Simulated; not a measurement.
# CaHg (Pm-3m): comparison of functionals at one structure

A script is to give a comparison of functionals at one structure; the system is CaHg (Pm-3m).

All numbers are computed with an electronic-structure code through its Python package. The levels of theory stand in the script.

**1. Starting point**

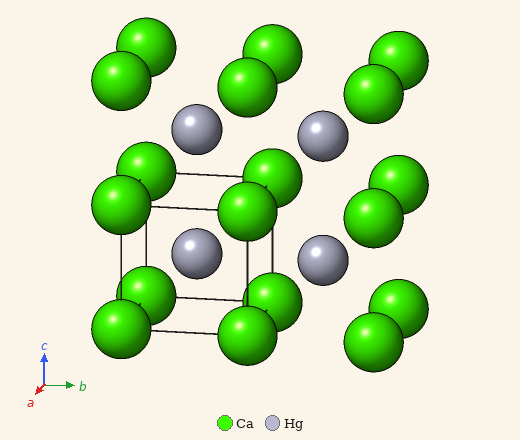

The structure that the script starts from, seen slightly off an axis (calcium green, mercury light grey). 1×2×2 cells are drawn. Atoms on cell faces are repeated.

The script holds or builds the structure itself.

**2. The script**

The input, xc_cahg.py:

```python
"""Functional comparison for CaHg (totals differ with the potentials too)."""

import warnings

import dft as az
import numpy as np

warnings.simplefilter("ignore", az.DeckWarning)

vectors = np.array([
    [3.754655, 0.0, 0.0],
    [0.0, 3.754655, 0.0],
    [0.0, 0.0, 3.754655],
])
structure = (
    az.Lattice.of(vectors)
    .atom("Ca", (0.0, 0.0, 0.0))
    .atom("Hg", (0.5, 0.5, 0.5))
)

calculation = (
    structure.calculation()
    .pseudopotentials("paw")
    .basis(420)
    .kpoints(6, 6, 6)
    .occupations(az.OccupationsMethod.COLD, width=0.1)
    .stress()
)

rows = []
for value in ["pbesol", "pbe", "blyp"]:
    r = calculation.functional(value).run(threads=1).report
    rows.append((value, r["free_energy_ev"] / len(r["lattice"]["sites"]), r["n_iterations"], sum(r["stress_gpa"][i][i] for i in range(3)) / 3, r["n_kpoints"]))

print("  functional   F/atom (eV)    iterations       P (GPa)      k-points")
for row in rows:
    print(f"{str(row[0]):>12s}  {row[1]:12.5f}  {row[2]:12d}  {row[3]:12.3f}  {row[4]:12d}")
```

**3. Launch**

On the command line:

```bash
> python xc_cahg.py
```

The program printed:

```text
  functional   F/atom (eV)    iterations       P (GPa)      k-points
      pbesol   -7731.47262             6        -0.681            20
         pbe   -7815.70037             5         1.834            20
        blyp   -7832.33177             7         3.620            20
```

Wall time 4.8 s (1 thread of Arm Neoverse V1, shared host); peak memory 0.37 GiB.

Lines on the test bed's own set-up are left out of the output.

**4. The runs side by side**

From the records of these 3 runs:

```tsv
run	functional	energy (eV/atom)	pressure (GPa)	SCF cycles	CPU time (s)
1	pbesol	-7731.4726	-0.68	6	1.2
2	pbe	-7815.7004	1.83	5	1.2
3	blyp	-7832.3318	3.62	7	1.4
```

Energies are free energies F = E - TS of the smeared occupations. Totals under unlike functionals or potentials can't be compared directly.

**5. Results**

| quantity | value |
| --- | --- |
| runs compared | 3 |
| pressure at this cell | -0.7 (pbesol) to 3.6 GPa (blyp) |

What this shows: From lowest to highest: PBEsol (-0.7 GPa), PBE (1.8 GPa) and BLYP (3.6 GPa). At a fixed cell a lower pressure usually means a smaller equilibrium volume, so PBEsol prefers the smallest cell and BLYP the largest. The mesh is modest for a metal, so energies can be off by several to tens of meV an atom and pressures by half a GPa or more; differences at equal mesh fare better. Pressure is positive in compression. Spin-orbit coupling, which matters for elements this heavy, is left out. This cell is a computed structure, which may not be the phase found in nature. Total energies of different functionals can't be compared; pressures, moments and gaps at this one structure can.
